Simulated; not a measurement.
# ZrP₂O₇: crystal structure

ZrP₂O₇ (space group Pa3̄, No. 205), with a = 8.469 Å. This is the relaxed structure, by r²SCAN.

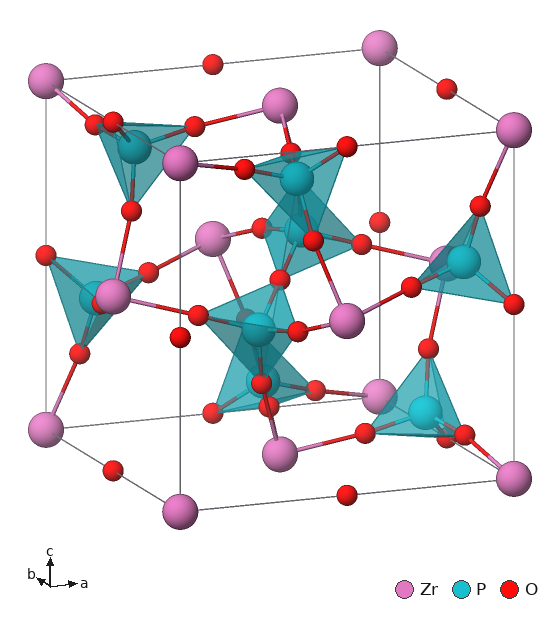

The P atoms sit inside the shaded polyhedra. The frame is the conventional cell.

Each Zr has six O neighbours, 2.07 Å away, at the corners of a regular octahedron. Each P has four O neighbours, 1.51–1.57 Å away, at the corners of a tetrahedron. No two ZrO₆ octahedra have an atom in common. The PO₄ tetrahedra share corners with one another. Taken together, the bonds run through the whole crystal in three dimensions.

With 4 formula units in a cell of 607.4 Å³ the density is 2.90 g/cm³.

Cost of the run (cell relaxation, r2SCAN, ZrP2O7, 40 atoms, k-mesh 3×3×3, cutoff 500 eV): 48 s of wall time on 4 threads of Arm Neoverse V2, shared host.
